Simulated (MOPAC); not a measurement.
# C6H14O (SMILES CCCCCCO): RM1

We compute a structure relaxation of C6H14O. 

The results are computed with MOPAC 23.2.5.

14 further runs of the same task are left out: 14 set aside as unsound or not needed.

**What was measured.**

From CRC Handbook of Chemistry and Physics, for the gas at 298.15 K: heat of formation -75.5 kcal/mol.

The runs below are set against these values where they give the same quantity.

## 1. The system as given

C6H14O has 21 atoms, charge 0, and is taken as a singlet. As SMILES, `CCCCCCO`. All atoms were displaced at random from a relaxed shape. The run starts from this shape.

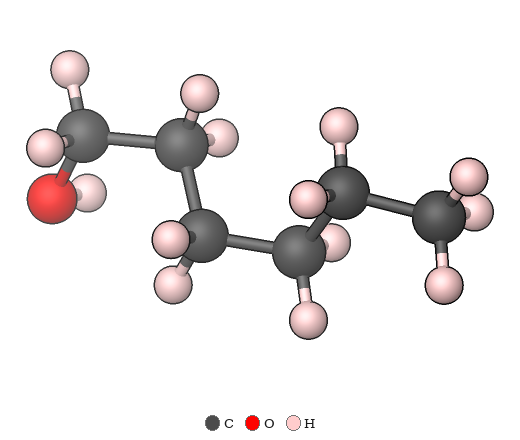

The structure, seen from a chosen angle (carbon dark grey, oxygen red, hydrogen pink).

## 2. A geometry optimisation at RM1

mol.mop

```
RM1 CYCLES=300 MULLIK GNORM=0.05 BONDS DISP AUX(PRECISION=9) THREADS=1
1-hexanol

C     -2.021011 +1    -1.024372 +1     2.282380 +1
C     -1.212883 +1    -0.108877 +1     1.344551 +1
C     -0.791948 +1    -0.840216 +1     0.058155 +1
C     -0.113818 +1     0.071635 +1    -0.953857 +1
C      1.249238 +1     0.592437 +1    -0.456382 +1
C      1.996969 +1     1.348795 +1    -1.585171 +1
O      2.247575 +1     0.542393 +1    -2.733971 +1
H     -1.414805 +1    -1.896892 +1     2.549234 +1
H     -2.321189 +1    -0.516404 +1     3.163258 +1
H     -2.924846 +1    -1.386049 +1     1.774305 +1
H     -0.343554 +1     0.239915 +1     1.855693 +1
H     -1.843751 +1     0.751659 +1     1.080749 +1
H     -1.688398 +1    -1.264495 +1    -0.410590 +1
H     -0.133546 +1    -1.655941 +1     0.328046 +1
H     -0.755722 +1     0.939758 +1    -1.142237 +1
H      0.033306 +1    -0.458512 +1    -1.882300 +1
H      1.145220 +1     1.256663 +1     0.380589 +1
H      1.861677 +1    -0.288184 +1    -0.145821 +1
H      2.943429 +1     1.749981 +1    -1.194148 +1
H      1.375018 +1     2.153660 +1    -1.951763 +1
H      2.750823 +1    -0.235012 +1    -2.435855 +1
```

Run with:

```
mopac mol.mop
```

mol.out:

```text
MOPAC v23.2.5
RM1 CALCULATION RESULTS
[...]
 *  GNORM      - EXIT WHEN GRADIENT NORM DROPS BELOW 0.050
[...]
           Empirical Formula: C6 H14 O  =    21 atoms
      MOLECULAR POINT GROUP   :   C1
[...]
 CYCLE:     1 TIME:   0.000 TIME LEFT:  2.00D  GRAD.:   119.331 HEAT: -71.50984
[...]
 CYCLE:    90 TIME:   0.000 TIME LEFT:  2.00D  GRAD.:     0.041 HEAT: -76.85727
[...]
     SCF FIELD WAS ACHIEVED
[...]
                              SUM =        -76.85727 KCAL/MOL = FINAL HEAT OF FORMATION
          TOTAL ENERGY            =      -1268.70341 EV
          ELECTRONIC ENERGY       =      -5716.10553 EV
          CORE-CORE REPULSION     =       4447.40212 EV
          COSMO AREA              =        162.92 SQUARE ANGSTROMS
          COSMO VOLUME            =        155.27 CUBIC ANGSTROMS
          GRADIENT NORM           =          0.04105          =       0.00896 PER ATOM
          IONIZATION POTENTIAL    =         10.751205 EV
          HOMO LUMO ENERGIES (EV) =        -10.751  3.718
          NO. OF FILLED LEVELS    =         22
          MOLECULAR WEIGHT        =        102.1760         POINT GROUP:  C1
[...]
                             CARTESIAN COORDINATES
   1    C       -2.014080192    -0.999872189     2.243650143
   2    C       -1.189290252    -0.104514636     1.331912698
   3    C       -0.781414282    -0.853691235     0.066997758
   4    C       -0.103471885     0.056828789    -0.954004612
   5    C        1.250854605     0.557999581    -0.467297478
   6    C        1.975496586     1.340503671    -1.570697667
   7    O        2.212815214     0.563841721    -2.703450570
   8    H       -1.471473203    -1.910892623     2.534581731
   9    H       -2.293998720    -0.488019347     3.175831541
  10    H       -2.952026812    -1.326967962     1.772132524
  11    H       -0.296586968     0.264533837     1.878811875
  12    H       -1.762626967     0.811526245     1.076476611
  13    H       -1.675164918    -1.323121230    -0.398526741
[...]
              NET ATOMIC CHARGES AND DIPOLE CONTRIBUTIONS
  ATOM NO.   TYPE          CHARGE      No. of ELECS.   s-Pop       p-Pop
    1          C          -0.178276        4.1783     1.15614     3.02213
    2          C          -0.110989        4.1110     1.16656     2.94443
    3          C          -0.122964        4.1230     1.17050     2.95246
    4          C          -0.116592        4.1166     1.16857     2.94802
    5          C          -0.170555        4.1706     1.17891     2.99164
    6          C           0.026882        3.9731     1.17297     2.80014
    7          O          -0.329181        6.3292     1.85227     4.47691
    8          H           0.057176        0.9428     0.94282
    9          H           0.055540        0.9445     0.94446
   10          H           0.057988        0.9420     0.94201
   11          H           0.058398        0.9416     0.94160
   12          H           0.060918        0.9391     0.93908
[...]
 DIPOLE           X         Y         Z       TOTAL
 POINT-CHG.     0.008     0.089     1.001     1.005
 HYBRID         0.302    -0.370     0.538     0.719
 SUM            0.310    -0.281     1.539     1.594
[...]
 * JOB ENDED NORMALLY *
[...]
```

It took 0.22 s on 1 thread of Intel Xeon 6975P-C (Granite Rapids), shared host.

Step by step:

| step | energy from the first frame kept (eV) | largest force (eV/Å) |
| --- | --- | --- |
| 0 | 0.0000 | 1.9006 |
| 4 | -0.1991 | 0.8067 |
| 8 | -0.2272 | 0.1616 |
| 12 | -0.2300 | 0.0768 |
| 16 | -0.2309 | 0.0426 |
| 20 | -0.2313 | 0.0276 |
| 24 | -0.2314 | 0.0181 |
| 28 | -0.2315 | 0.0082 |
| 32 | -0.2316 | 0.0053 |
| 36 | -0.2316 | 0.0070 |
| 40 | -0.2317 | 0.0081 |
| 44 | -0.2317 | 0.0033 |
| 48 | -0.2317 | 0.0028 |
| 52 | -0.2317 | 0.0040 |
| 56 | -0.2318 | 0.0051 |
| 60 | -0.2318 | 0.0061 |
| 64 | -0.2319 | 0.0038 |
| 68 | -0.2319 | 0.0015 |
| 72 | -0.2318 | 0.0063 |
| 76 | -0.2316 | 0.0259 |
| 80 | -0.2319 | 0.0064 |
| 84 | -0.2319 | 0.0014 |
| 88 | -0.2319 | 0.0013 |
| 89 | -0.2319 | 0.0007 |

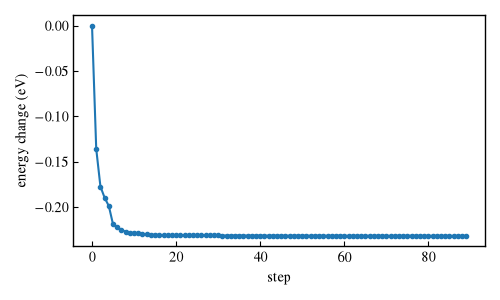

Energy along the run.

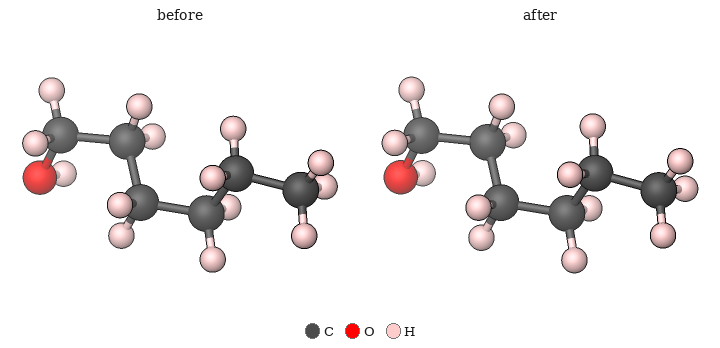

Before and after, at one scale.

After the run. Some bond lengths: C1–C2 1.521 Å, C2–C3 1.526 Å, C3–C4 1.527 Å, C4–C5 1.524 Å, C5–C6 1.535 Å, C6–O7 1.394 Å, C1–H8 1.100 Å, C1–H9 1.100 Å, C1–H10 1.100 Å, C2–H11 1.110 Å, C2–H12 1.110 Å, C3–H13 1.112 Å, C3–H14 1.111 Å, C4–H15 1.111 Å, C4–H16 1.112 Å, C5–H17 1.110 Å. Some angles: C1–C2–C3 110.7°, C2–C3–C4 112.4°, C3–C4–C5 112.2°, C4–C5–C6 111.0°, C5–C6–O7 112.4°, C1–C2–H11 109.7°, C1–C2–H12 110.1°, C3–C2–H11 110.9°, C3–C2–H12 110.6°, C2–C1–H8 112.3°.

## 3. What came out

Level: RM1.

```
               quantity           value
total energy at the end    -46.62399 Eh
          dipole moment          1.59 D
            HOMO energy       -10.75 eV
            LUMO energy         3.72 eV
          HOMO–LUMO gap        14.47 eV
      heat of formation  -76.9 kcal/mol
```

In words: At the final geometry: Some bond lengths: C1–C2 1.521 Å, C2–C3 1.526 Å, C3–C4 1.527 Å, C4–C5 1.524 Å, C5–C6 1.535 Å, C6–O7 1.394 Å, C1–H8 1.100 Å, C1–H9 1.100 Å, C1–H10 1.100 Å, C2–H11 1.110 Å, C2–H12 1.110 Å, C3–H13 1.112 Å, C3–H14 1.111 Å, C4–H15 1.111 Å, C4–H16 1.112 Å, C5–H17 1.110 Å. Some angles: C1–C2–C3 110.7°, C2–C3–C4 112.4°, C3–C4–C5 112.2°, C4–C5–C6 111.0°, C5–C6–O7 112.4°, C1–C2–H11 109.7°, C1–C2–H12 110.1°, C3–C2–H11 110.9°, C3–C2–H12 110.6°, C2–C1–H8 112.3°. The optimisation took 89 steps and changed the energy by -0.232 eV. Mulliken charges run from -0.38 on O7 to +0.23 on H21. The measured heat of formation at 298 K is -75.5 kcal/mol (CRC Handbook of Chemistry and Physics); the method is off by -1.4 kcal/mol.
